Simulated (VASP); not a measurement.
**Quasiparticle energies of AlAs in VASP**

How does the gap of AlAs change from the starting functional to GW? The cell is of the zinc-blende type, one of the forms listed for this formula. The start is a cell from a database of measured crystal structures.

Calculated with VASP 6.6.1; PBE; plane waves and PAW (Al_GW, As_GW), in the first sound run; inputs show where later runs differ.

## 1. Set-up

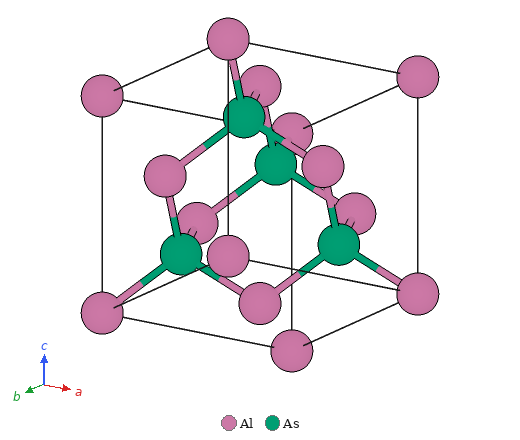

The cell as given, from a free direction (aluminium pink, arsenic teal). This picture shows the conventional cell, with its axes. Bonds to atoms that aren't drawn are left out. Some periodic images of atoms are drawn too.

## 2. Ground state

The orbitals come from a self-consistent PBE run with a tight EDIFF and a narrow smearing. KPOINTS_OPT adds the bands along a path, which shows whether the mesh holds the band edges.

The input, INCAR:

```
SYSTEM = AlAs
PREC = Accurate
ENCUT = 300
EDIFF = 1E-08
NELM = 100
ISMEAR = 0
SIGMA = 0.01
LREAL = .FALSE.
ALGO = Normal
GGA = PE
NBANDS = 10
LORBIT = 11
LWAVE = .TRUE.
LCHARG = .FALSE.
KPAR = 8
```

The input, POSCAR:

```
AlAs
1.0
    0.0000000000      2.8304000000      2.8304000000
    2.8304000000      0.0000000000      2.8304000000
    2.8304000000      2.8304000000      0.0000000000
Al As
1 1
Direct
    0.0000000000      0.0000000000      0.0000000000
    0.2500000000      0.2500000000      0.2500000000
```

The input, KPOINTS:

```
Automatic mesh
0
Gamma
6 6 6
0 0 0
```

The input, KPOINTS_OPT:

```
Line mode
12
Line-mode
Reciprocal
  0.00000000   0.00000000   0.00000000 GAMMA
  0.50000000   0.00000000   0.50000000 X

  0.50000000   0.00000000   0.50000000 X
  0.50000000   0.25000000   0.75000000 W

  0.50000000   0.25000000   0.75000000 W
  0.37500000   0.37500000   0.75000000 K

  0.37500000   0.37500000   0.75000000 K
  0.00000000   0.00000000   0.00000000 GAMMA

  0.00000000   0.00000000   0.00000000 GAMMA
  0.50000000   0.50000000   0.50000000 L

  0.50000000   0.50000000   0.50000000 L
  0.62500000   0.25000000   0.62500000 U

  0.62500000   0.25000000   0.62500000 U
  0.50000000   0.25000000   0.75000000 W

  0.50000000   0.25000000   0.75000000 W
  0.50000000   0.50000000   0.50000000 L

  0.50000000   0.50000000   0.50000000 L
  0.37500000   0.37500000   0.75000000 K

  0.62500000   0.25000000   0.62500000 U
  0.50000000   0.00000000   0.50000000 X
```

Potentials, in the order of the species: Al_GW and As_GW (PBE family, release 64).

On the command line:

```
> mpirun -np 8 vasp_std
```

Output:

```text
[banner, memory and clock lines left out]
running    8 mpi-ranks, on    1 nodes
 distrk:  each k-point on    1 cores,    8 groups
 distr:  one band on    1 cores,    1 groups

 POSCAR found type information on POSCAR AlAs
 POSCAR found :  2 types and       2 ions
|                                                                             |
|           W    W    AA    RRRRR   N    N  II  N    N   GGGG   !!!           |
|           W    W   A  A   R    R  NN   N  II  NN   N  G    G  !!!           |
|           W    W  A    A  R    R  N N  N  II  N N  N  G       !!!           |
|           W WW W  AAAAAA  RRRRR   N  N N  II  N  N N  G  GGG   !            |
|           WW  WW  A    A  R   R   N   NN  II  N   NN  G    G                |
|           W    W  A    A  R    R  N    N  II  N    N   GGGG   !!!           |
|                                                                             |
|     For optimal performance we recommend to set                             |
|       NCORE = 2 up to number-of-cores-per-socket                            |
|     NCORE specifies how many cores store one orbital (NPAR=cpu/NCORE).      |
|     This setting can greatly improve the performance of VASP for DFT.       |
|     The default, NCORE=1 might be grossly inefficient on modern             |
|     multi-core architectures or massively parallel machines. Do your        |
|     Unfortunately you need to use the default for GW and RPA                |
|     calculations (for HF NCORE is supported but not extensively tested      |
|     yet).                                                                   |
|                                                                             |

 LDA part: xc-table for (Slater+PW92), standard interpolation
 POSCAR, INCAR and KPOINTS ok, starting setup
 FFT: planning ... GRIDC
 FFT: planning ... GRID_SOFT
 FFT: planning ... GRID
 WAVECAR not read
 entering main loop
       N       E                     dE             d eps       ncg     rms          rms(c)
DAV:   1     0.869669586198E+01    0.86967E+01   -0.28873E+03   320   0.481E+02
DAV:   2    -0.895227288943E+01   -0.17649E+02   -0.17006E+02   446   0.749E+01
DAV:   3    -0.958901956859E+01   -0.63675E+00   -0.63621E+00   388   0.153E+01
DAV:   4    -0.959782274555E+01   -0.88032E-02   -0.88024E-02   470   0.171E+00
DAV:   5    -0.959787970911E+01   -0.56964E-04   -0.56962E-04   360   0.127E-01    0.274E+00
DAV:   6    -0.940488854838E+01    0.19299E+00   -0.34686E-01   350   0.233E+00    0.150E+00
DAV:   7    -0.937071934214E+01    0.34169E-01   -0.17534E-01   386   0.180E+00    0.465E-01
DAV:   8    -0.937146876124E+01   -0.74942E-03   -0.12951E-02   346   0.583E-01    0.575E-02
DAV:   9    -0.937165744976E+01   -0.18869E-03   -0.52918E-04   402   0.133E-01    0.261E-02
DAV:  10    -0.937173022459E+01   -0.72775E-04   -0.11981E-04   370   0.609E-02    0.500E-03
DAV:  11    -0.937173243713E+01   -0.22125E-05   -0.16255E-05   388   0.186E-02    0.443E-03
DAV:  12    -0.937173160481E+01    0.83231E-06   -0.40876E-06   354   0.857E-03    0.359E-04
DAV:  13    -0.937173164007E+01   -0.35259E-07   -0.23432E-07   376   0.274E-03    0.236E-04
DAV:  14    -0.937173161869E+01    0.21387E-07   -0.13219E-08   374   0.660E-04    0.786E-05
DAV:  15    -0.937173163460E+01   -0.15915E-07   -0.92826E-10   196   0.151E-04    0.220E-05
DAV:  16    -0.937173164052E+01   -0.59235E-08   -0.24632E-10   184   0.883E-05
   1 F= -.93717316E+01 E0= -.93717316E+01  d E =-.140082E-44
 Start KPOINTS_OPT (optional k-point list driver)
k-point batch [1-16\120]
       N       E                     dE             ncg
DAV:   1     0.187452696577E+03   -0.18975E+04      320
DAV:   2    -0.105035625741E+03   -0.29249E+03      498
DAV:   3    -0.112739345620E+03   -0.77037E+01      426
DAV:   4    -0.112795575459E+03   -0.56230E-01      424
DAV:   5    -0.112796595782E+03   -0.10203E-02      442
DAV:   6    -0.112796631038E+03   -0.35256E-04      450
DAV:   7    -0.112796631217E+03   -0.17887E-06      448
DAV:   8    -0.112796631219E+03   -0.23806E-08      414
[...]
k-point batch [113-120\120]
       N       E                     dE             ncg
DAV:   1     0.183695648114E+04   -0.16922E+04      160
DAV:   2     0.170968343425E+04   -0.12727E+03      226
DAV:   3     0.170562072988E+04   -0.40627E+01      258
DAV:   4     0.170560617493E+04   -0.14555E-01      204
DAV:   5     0.170560610206E+04   -0.72869E-04      256
DAV:   6     0.170560610157E+04   -0.48750E-06      212
DAV:   7     0.170560610157E+04   -0.12144E-08      260
 writing wavefunctions
```

Run time: 7.6 s. Hardware: 8 MPI ranks of AMD EPYC 7R43, shared host; peak memory 0.83 GiB.

Lines that name or quote the potential files are left out of all logs, and their timing lines are given in words.

OUTCAR, selected parts (step 2):

```text
ion  position               nearest neighbor table
   1  0.000  0.000  0.000-   2 2.45   2 2.45   2 2.45   2 2.45
   2  0.250  0.250  0.250-   1 2.45   1 2.45   1 2.45   1 2.45

  LATTYP: Found a face centered cubic cell.
 ALAT       =     5.6608000000

 Subroutine GETGRP returns: Found 24 space group operations
 (whereof 24 operations were pure point group operations)

The static configuration has the point symmetry T_d .

 Found     16 irreducible k-points:

   k-points           NKPTS =     16   k-points in BZ     NKDIM =     16   number of bands    NBANDS=     10

   dimension x,y,z NGX =    24 NGY =   24 NGZ =   24
   dimension x,y,z NGXF=    48 NGYF=   48 NGZF=   48

   ENCUT  =  300.0 eV  22.05 Ry    4.70 a.u.   5.65  5.65  5.65*2*pi/ulx,y,z

   NELECT =       8.0000    total number of electrons

 k-points in reciprocal lattice and weights: Automatic mesh
   0.00000000  0.00000000  0.00000000       0.005
   0.16666667  0.00000000  0.00000000       0.037
   0.33333333  0.00000000  0.00000000       0.037
   0.50000000  0.00000000  0.00000000       0.019
   0.16666667  0.16666667  0.00000000       0.028
   0.33333333  0.16666667  0.00000000       0.111
   0.50000000  0.16666667  0.00000000       0.111
  -0.33333333  0.16666667  0.00000000       0.111
  -0.16666667  0.16666667  0.00000000       0.056
[...]
-0.33333333  0.33333333  0.16666667       0.111
  -0.33333333  0.50000000  0.16666667       0.056

 average (electrostatic) potential at core
       1 -53.9673       2 -50.0331

 E-fermi :   3.5274

 k-point     1 :       0.0000    0.0000    0.0000
  band No.  band energies     occupation
      1      -8.4377      2.00000
      2       3.4305      2.00000
      3       3.4305      2.00000
      4       3.4305      2.00000
      5       5.4773      0.00000
      6       7.7140      0.00000
      7       7.7140      0.00000
      8       7.7140      0.00000
      9      12.2960      0.00000
    ...

 k-point     2 :       0.1667    0.0000    0.0000
  band No.  band energies     occupation
      1      -8.1692      2.00000
      2       1.3327      2.00000
      3       3.1670      2.00000
      4       3.1670      2.00000
      5       6.2486      0.00000
      6       8.1506      0.00000
      7       8.1506      0.00000
      8       8.6208      0.00000
      9      11.6616      0.00000
    ...

 k-point     3 :       0.3333    0.0000    0.0000
  band No.  band energies     occupation
      1      -7.4895      2.00000
      2      -1.0645      2.00000
      3       2.7659      2.00000
      4       2.7659      2.00000
      5       5.7928      0.00000
      6       8.2894      0.00000
      7       8.2894      0.00000
      8      10.9284      0.00000
      9      12.4724      0.00000
    ...

  Total        0.7640657      0.7640657      0.7640657     -0.0000000      0.0000000      0.0000000
  in kB       26.9940360     26.9940360     26.9940360     -0.0000000      0.0000000      0.0000000
  external PRESSURE =      26.9940360 kB  Pullay stress =       0.0000000 kB

  energy-cutoff  :      300.00
  volume of cell :       45.35
      direct lattice vectors                 reciprocal lattice vectors
     0.000000000  2.830400000  2.830400000    -0.176653477  0.176653477  0.176653477
     2.830400000  0.000000000  2.830400000     0.176653477 -0.176653477  0.176653477
     2.830400000  2.830400000  0.000000000     0.176653477  0.176653477 -0.176653477

 POSITION                                       TOTAL-FORCE (eV/Angst)
 -----------------------------------------------------------------------------------
      0.00000      0.00000      0.00000         0.000000      0.000000      0.000000
      1.41520      1.41520      1.41520        -0.000000     -0.000000     -0.000000
 -----------------------------------------------------------------------------------
    total drift:                               -0.000002     -0.000002     -0.000002

  FREE ENERGIE OF THE ION-ELECTRON SYSTEM (eV)
  ---------------------------------------------------
  free  energy   TOTEN  =        -9.3717316405 eV

  energy  without entropy=       -9.3717316405  energy(sigma->0) =       -9.37173164

 total charge
# of ion       s       p       d       tot
------------------------------------------
    1        0.479   0.464   0.071   1.014
    2        1.172   1.657   0.024   2.854
--------------------------------------------------
tot          1.651   2.121   0.095   3.868

[... 3 further parts left out ...]
```

Numbers from this step:

```
free energy (TOTEN)               : -9.372 eV
Fermi energy                      : 3.527 eV
pressure                          : 2.699 GPa
least gap on mesh and path        : 1.432 eV
least direct gap on mesh and path : 2.047 eV
```

The highest empty bands on the path are converged less tightly, to about 0.1 eV. The electronic bands at the labelled points (eV, zero at the valence-band top; v1 is the highest filled band, c1 the lowest empty one):

| point | v3 | v2 | v1 | c1 | c2 | c3 | c4 |
| --- | --- | --- | --- | --- | --- | --- | --- |
| Γ | 0.00 | 0.00 | 0.00 | 2.05 | 4.28 | 4.28 | 4.28 |
| X | -5.43 | -2.18 | -2.18 | 1.43 | 2.29 | 10.33 | 10.33 |
| W | -5.09 | -3.18 | -2.83 | 4.33 | 5.64 | 5.70 | 6.05 |
| K | -5.18 | -3.42 | -1.80 | 2.23 | 4.97 | 8.17 | 8.32 |
| Γ | 0.00 | 0.00 | 0.00 | 2.05 | 4.28 | 4.28 | 4.28 |
| L | -5.58 | -0.83 | -0.83 | 2.14 | 4.68 | 4.68 | 7.75 |
| U | -5.18 | -3.42 | -1.80 | 2.23 | 4.97 | 8.17 | 8.32 |
| W | -5.09 | -3.18 | -2.83 | 4.33 | 5.64 | 5.70 | 6.05 |
| L | -5.58 | -0.83 | -0.83 | 2.14 | 4.68 | 4.68 | 7.75 |
| K | -5.18 | -3.42 | -1.80 | 2.23 | 4.97 | 8.17 | 8.32 |
| jump to U | -5.18 | -3.42 | -1.80 | 2.23 | 4.97 | 8.17 | 8.32 |
| X | -5.43 | -2.18 | -2.18 | 1.43 | 2.29 | 10.33 | 10.33 |

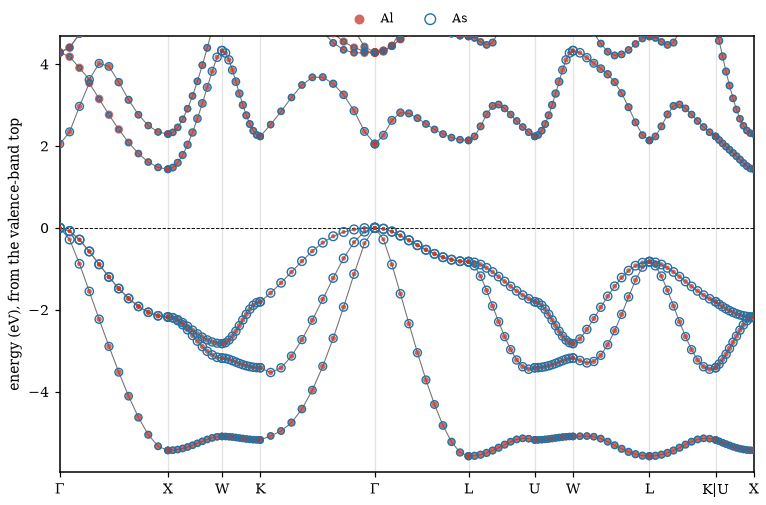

Electronic bands along the path; dots are coloured as in the legend, and their area grows with the weight.

The cell has a gap of 1.43 eV on mesh and path and a pressure of +2.7 GPa, which holds the misfit of the given cell and coordinates with this functional, and any error of cutoff, mesh and data sets. Spin-orbit coupling is left out, which can shift or reorder these edges.

## 3. Empty bands

The next step needs empty bands that the ground-state run didn't converge, so the Hamiltonian is diagonalised exactly for NBANDS bands, in a single step. LOPTICS writes the k-derivatives of the orbitals (WAVEDER), which give the long-wavelength limit of the screening.

The input, INCAR:

```
SYSTEM = AlAs
PREC = Accurate
ENCUT = 300
ISMEAR = 0
SIGMA = 0.01
LREAL = .FALSE.
GGA = PE
NBANDS = 104
ALGO = Exact
NELM = 1
LWAVE = .TRUE.
LCHARG = .FALSE.
LOPTICS = .TRUE.
NEDOS = 1000
CSHIFT = 0.1
```

POSCAR is that of step 2.

KPOINTS is that of step 2.

On the command line:

```
> mpirun -np 8 vasp_std
```

Output:

```text
[banner, memory and clock lines left out]
running    8 mpi-ranks, on    1 nodes
 distrk:  each k-point on    8 cores,    1 groups
 distr:  one band on    1 cores,    8 groups

 POSCAR found type information on POSCAR AlAs
 POSCAR found :  2 types and       2 ions
 [... a notice as in an earlier step ...]

 LDA part: xc-table for (Slater+PW92), standard interpolation
 found WAVECAR, reading the header
  number of bands has changed, file:    10 present:   104
  trying to continue reading WAVECAR, but it might fail
 POSCAR, INCAR and KPOINTS ok, starting setup
 FFT: planning ... GRIDC
 FFT: planning ... GRID_SOFT
 FFT: planning ... GRID
 reading WAVECAR
 random initialization beyond band           10
 the WAVECAR file was read successfully
 initial charge from wavefunction
 entering main loop
       N       E                     dE             d eps       ncg     rms          rms(c)
DIA:   1    -0.937173163939E+01   -0.93717E+01    0.00000E+00     0   0.000E+00
   1 F= -.93717316E+01 E0= -.93717316E+01  d E =-.800589E-79
 writing wavefunctions
 optical routines
 imaginary and real dielectric function
 recalculating local potential from charge density
 direction            1
 direction            2
 direction            3
```

It took 5.8 s on 8 MPI ranks; peak memory 0.71 GiB.

OUTCAR, selected parts (step 3):

```text
The static configuration has the point symmetry T_d .

 Found     16 irreducible k-points:

   k-points           NKPTS =     16   k-points in BZ     NKDIM =     16   number of bands    NBANDS=    104

   NELECT =       8.0000    total number of electrons

 E-fermi :   3.5619

 k-point     1 :       0.0000    0.0000    0.0000
  band No.  band energies     occupation
      1      -8.4377      2.00000
      2       3.4305      2.00000
      3       3.4305      2.00000
      4       3.4305      2.00000
      5       5.4773      0.00000
      6       7.7140      0.00000
      7       7.7140      0.00000
      8       7.7140      0.00000
      9      12.2959      0.00000
    ...

 k-point     3 :       0.3333    0.0000    0.0000
  band No.  band energies     occupation
      1      -7.4895      2.00000
      2      -1.0645      2.00000
      3       2.7659      2.00000
      4       2.7659      2.00000
      5       5.7928      0.00000
      6       8.2894      0.00000
      7       8.2894      0.00000
      8      10.9285      0.00000
      9      12.4724      0.00000
    ...

  Total        0.7640409      0.7640409      0.7640409      0.0000000      0.0000000      0.0000000
  in kB       26.9931601     26.9931601     26.9931601      0.0000000      0.0000000      0.0000000
  external PRESSURE =      26.9931601 kB  Pullay stress =       0.0000000 kB

 POSITION                                       TOTAL-FORCE (eV/Angst)
 -----------------------------------------------------------------------------------
      0.00000      0.00000      0.00000        -0.000000     -0.000000     -0.000000
      1.41520      1.41520      1.41520         0.000000      0.000000      0.000000
 -----------------------------------------------------------------------------------
    total drift:                               -0.000002     -0.000002     -0.000002

  FREE ENERGIE OF THE ION-ELECTRON SYSTEM (eV)
  ---------------------------------------------------
  free  energy   TOTEN  =        -9.3717316394 eV

  energy  without entropy=       -9.3717316394  energy(sigma->0) =       -9.37173164

 plasma frequency squared (from intraband transitions) (eV^2)
  --------------------------------------------------------------------------------------
       0.000       0.000       0.000
       0.000       0.000       0.000
      -0.000      -0.000       0.000

[... 11 parts as in an earlier step ...]

[... 1 further part left out ...]
```

WAVECAR now holds 104 bands for 8 electrons. Its independent-particle dielectric tensor has xx, yy, zz = 11.5, 11.5, 11.5 on this mesh, which isn't tested for convergence in mesh or bands and lacks local fields.

(Continued in part 2 of 3.)

[Lines on the potential files, build, host, timing and source positions are cut from VASP's logs without a mark.]

[Logs are printed without paths, hosts, clocks, repeated set-up lines and the standing remarks that a program may print on its own settings, such as how far it seeks lower states.]

[Hosts, paths, dates, database ids (printed as entryN), source tags and the programs' standing remarks are cut or masked in the printed files.]

[Pressures printed for these runs are not shown converged in the cutoff: they can be off by several GPa and have the wrong sign.]

[In band tables of VASP the shares of atoms and orbitals are scaled to a sum of 1 inside the atoms' spheres.]
